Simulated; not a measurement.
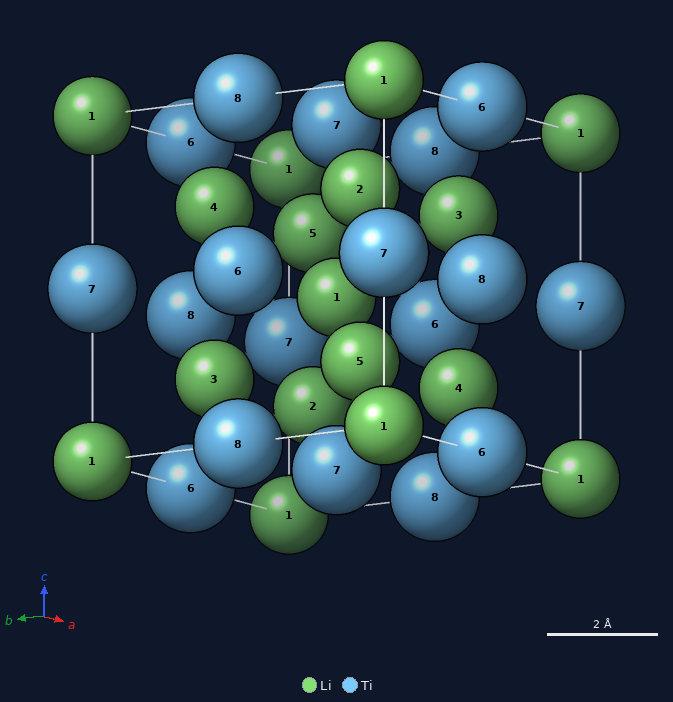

Fig. 1: The structure as given in the input (spheres-only view of the cell 2 times as large as that of the calculation, set on its symmetry axes, seen at an oblique angle; atoms are numbered from 1 in the order of the input).

## Single-point calculation of Li5Ti3

- system: Li5Ti3 (8 atoms in the cell)
- method: DFT, PBE, plane waves, PAW, no spin polarisation

The structure was made by a generator, so it may or may not be a known phase. Figures and captions count atoms from 1; the log counts them from 0 in places.

Input
```yaml
crystal:
  lattice:
    - [-3.21709183, 3.21709183, 3.21709183]
    - [3.21709183, -3.21709183, 3.21709183]
    - [3.21709183, 3.21709183, -3.21709183]
  atoms:
    - { symbol: Li, position: [0.0, 0.0, 0.0] }
    - { symbol: Li, position: [0.0, 0.0, 0.5] }
    - { symbol: Li, position: [0.0, 0.5, 0.0] }
    - { symbol: Li, position: [0.5, 0.0, 0.0] }
    - { symbol: Li, position: [0.5, 0.5, 0.5] }
    - { symbol: Ti, position: [0.0, 0.5, 0.5] }
    - { symbol: Ti, position: [0.5, 0.5, 0.0] }
    - { symbol: Ti, position: [0.5, 0.0, 0.5] }
basis:
  ecutwfc: 420
kpoints:
  mp_grid: { grid: [8, 8, 8] }
hamiltonian:
  xc: pbe
scf:
  occupations: { method: gaussian, width: 0.1 }
  n_extra_bands: 2
output:
  forces: true
  eigenvalues: true
  stress: true
```

Launch command:
```bash
dft run input.yaml --threads 1 --pin off --max-ram 2048MiB --backend cpu --events-out ev --progress --plain --runs-dir out
```

Output
```
scf.n_extra_bands = 2 over 26 filled bands (N_el = 51.0): the run solves 28 bands
Engine: dft, x86_64-unknown-linux-gnu
Pseudopotentials: kind: paw
Pseudopotential: Li, paw, valence charge 3, recommended cutoff 420 eV (normal), Li.paw
Pseudopotential: Ti, paw, valence charge 12, recommended cutoff 420 eV (normal), Ti.paw
Functional definition: PBE
  parameter kappa = 0.804
  parameter beta = 0.06672455060314922
  exchange = pbe_x(kappa = kappa, mu = beta*pi^2/3)
  correlation = pbe_c(beta = beta)
Crystal: 8 atoms, lattice volume = 133.183 Å³
Basis set: ecut = 420 eV, 2587 PW (Γ), exchange–correlation on 80×80×80 points (8 copies of the dense FFT grid, shifted against one another)
Bands: 28, of which v1, the nominal top of the filled ones, is band 26 counted from 1 (25 counted from 0)
Symmetry: 48 space group operations
Space group: Im-3m (ITA 229), of the structure as read, at distance tolerance 5.1e-5 Å
k-points: 29 of 512
Non-local potential: Li, projectors of the file, l = 0: 3, l = 1: 2, l = 2: 1
Non-local potential: Ti, projectors of the file, l = 0: 3, l = 1: 2, l = 2: 3, l = 3: 1
PAW form: soft (Blöchl's): semilocal exchange-correlation on the pseudo side does not see the compensation charge
PAW one-centre angular grid: Li, 110 points (default); XC on 64 Gauss nodes
PAW one-centre angular grid: Ti, 590 points (default); XC on 64 Gauss nodes
Initial density: superposition of atomic densities (neutral atoms: chi_scale 0, normalization atom), corrected by the library's trained network
Initial wavefunctions: pseudopotential atomic-orbital guess
Functional: x = pbe(κ = 0.804, μ = 0.2195149727645171), c = pbe(β = 0.06672455060314922)
SCF iter   1: F=—  HF=-8518.470401 eV  |F-HF|=—  |Δ(HF+E_count)|=         —  Δρ=7.69e-3  dr2=3.52e-2  ethr=1.77e-3  ⟨swp⟩=6.9  Hψ=3720  notcnv=0
preconditioner: auto → Kerker (q_TF=auto, 2.325 Å⁻¹)  [metal: Δε(μ)=0.008 eV  Ē_g=1.470 eV  σ=0.100 eV  W_gap=0.04  n_scr=18 (ndim 8)  ℏωp=13.3 eV  f_vac=0.000  D(μ)=9.73/eV (n_scr^D=86)]
SCF iter   2: F=—  HF=-8518.462159 eV  |F-HF|=—  |Δ(HF+E_count)|=   8.24e-3  Δρ=2.69e-3  dr2=3.21e-3  ethr=6.90e-5  ⟨swp⟩=1.7  Hψ=1201  notcnv=0
SCF iter   3: F=—  HF=-8518.462721 eV  |F-HF|=—  |Δ(HF+E_count)|=   5.62e-4  Δρ=9.82e-4  dr2=4.67e-4  ethr=6.30e-6  ⟨swp⟩=2.0  Hψ=977  notcnv=0
SCF iter   4: F=—  HF=-8518.462966 eV  |F-HF|=—  |Δ(HF+E_count)|=   2.45e-4  Δρ=1.28e-4  dr2=1.43e-5  ethr=9.16e-7  ⟨swp⟩=2.0  Hψ=948  notcnv=0
SCF iter   5: F=—  HF=-8518.462943 eV  |F-HF|=—  |Δ(HF+E_count)|=   2.29e-5  Δρ=2.55e-5  dr2=7.98e-7  ethr=2.80e-8  ⟨swp⟩=2.1  Hψ=1077  notcnv=0
SCF iter   6: F=-8518.462943 eV  HF=-8518.462943 eV  |F-HF|=3.81e-9  |Δ(HF+E_count)|=   2.63e-7  Δρ=5.63e-6  dr2=3.41e-8  ethr=1.96e-10  ⟨swp⟩=6.9  Hψ=3225  notcnv=0
SCF 1 converged in 6 iterations: F = -8518.462943 eV  dr2 = 3.41e-8
  greatest PAW one-centre occupation: 1.000 electrons in one spin orbital (limit 2), on the Li atom at site 4 (counted from 0), in its partial waves of l = 0
SCF converged after 6 iterations
Free energy (F): -8518.462943 eV
Harris-Foulkes:  -8518.462943 eV  (|F-HF|=3.81e-9)
Internal energy: -8518.410214 eV  (E = F + TS)
E sigma→0 (E₀):  -8518.436579 eV
Entropy (-TS):   -0.052729 eV (-6.591 meV/atom)
Fermi energy:    5.936981 eV
--- Per-component energies (eV) ---
  E_band       = -1106.180003
  E_kinetic    = 919.928386
  E_local      = -4011.349722  (includes V_loc(G=0)·N_el)
  E_nonlocal   = -136.188084
  E_hartree    = 1562.329828
  E_xc         = -340.151928
  E_vxc        = -427.007091  (∫ρ·V_xc dr)
  E_paw        = -3248.618986  (= ΣΔE_a)
  E_vpaw       = -576.220262  (= ΣTr[D̂ρ^β])
  E_aug_tail   = 0.000394  (compensation charges beyond the density's cutoff)
  E_ewald      = -3264.360102
  E_smearing   = -0.052729  (= −TS)
  E_closure    = -0.000000  (closes the sum)
  Σ components = -8518.462943   (vs F -8518.462943, Δ=0.00e0)
--- Forces (eV/Å), atoms counted from 1 ---
  atom   1  Li    -0.00000000     0.00000000     0.00000000
  atom   2  Li     0.00000000     0.00000000    -0.00000000
  atom   3  Li     0.00000000    -0.00000000     0.00000000
  atom   4  Li     0.00000000     0.00000000    -0.00000000
  atom   5  Li     0.00000000    -0.00000000    -0.00000000
  atom   6  Ti     0.00000000    -0.00000000     0.00000000
  atom   7  Ti     0.00000000    -0.00000000    -0.00000000
  atom   8  Ti     0.00000000    -0.00000000     0.00000000
  max |Σ_I F_I| component: 9.24e-29 eV/Å
--- Stress (GPa, compression-positive) ---
       -0.000735      -0.000000       0.000000
        0.000000      -0.000735      -0.000000
       -0.000000       0.000000      -0.000735
  P = ⅓ Tr σ = -0.0007 GPa (-0.007 kbar)
--- Band table (eV; the first three rows and the last of 29) ---
  k-point 0: bands = ["-51.0670", "-51.0497", "-51.0497", "-39.5360", "-38.8868", "-38.8794", "-38.8794", "-38.8794", "-27.3738", "-27.3738", "-27.3738", "-27.3340", "-27.3340", "-27.3340", "-27.2051", "-27.2051", "-27.2051", "1.4286", "5.2234", "5.2234", "5.2234", "5.5166", "5.5166", "5.8509", "6.5821", "6.5821", "6.5821", "6.6900"]
  k-point 1: bands = ["-51.0664", "-51.0503", "-51.0497", "-39.5360", "-38.8865", "-38.8798", "-38.8795", "-38.8795", "-27.3738", "-27.3737", "-27.3736", "-27.3339", "-27.3291", "-27.3291", "-27.2101", "-27.2100", "-27.2052", "1.5272", "5.1379", "5.1675", "5.2469", "5.4378", "5.4902", "5.7656", "6.1215", "6.3916", "6.5040", "6.5468"]
  k-point 2: bands = ["-51.0647", "-51.0519", "-51.0497", "-39.5359", "-38.8859", "-38.8807", "-38.8795", "-38.8795", "-27.3740", "-27.3734", "-27.3732", "-27.3337", "-27.3152", "-27.3150", "-27.2241", "-27.2238", "-27.2052", "1.8182", "4.5759", "5.0487", "5.2625", "5.3172", "5.3716", "5.7344", "5.8293", "6.1848", "6.2009", "6.3679"]
  k-point 28: bands = ["-51.0610", "-51.0610", "-51.0442", "-39.5356", "-38.8839", "-38.8839", "-38.8839", "-38.8754", "-27.3750", "-27.3750", "-27.3750", "-27.3305", "-27.3305", "-27.3305", "-27.2052", "-27.2052", "-27.2052", "3.3178", "3.3178", "3.8328", "5.1668", "5.1668", "5.1668", "5.2257", "5.2257", "5.2257", "5.8929", "6.8878"]
```

Summary

| quantity | value |
| --- | --- |
| outcome | converged |
| space group (tolerance 0.01 Å) | Im-3m (229) |
| electrons treated | 51 |
| free energy | −8518.4629 eV |
| Fermi energy | 5.937 eV |
| gap on the k-point mesh | none (metallic) |
| pressure | 0.00 GPa |
| largest force (length of the vector) | under 0.001 eV/Å |
| hardware | 1 thread of Intel Xeon (Sapphire Rapids), 16 GiB of memory available, shared host |
| wall time | 4.8 s |
| peak memory | 0.46 GiB |

Notes

Settings chosen away from the usual ones: scf.n_extra_bands set to 2.
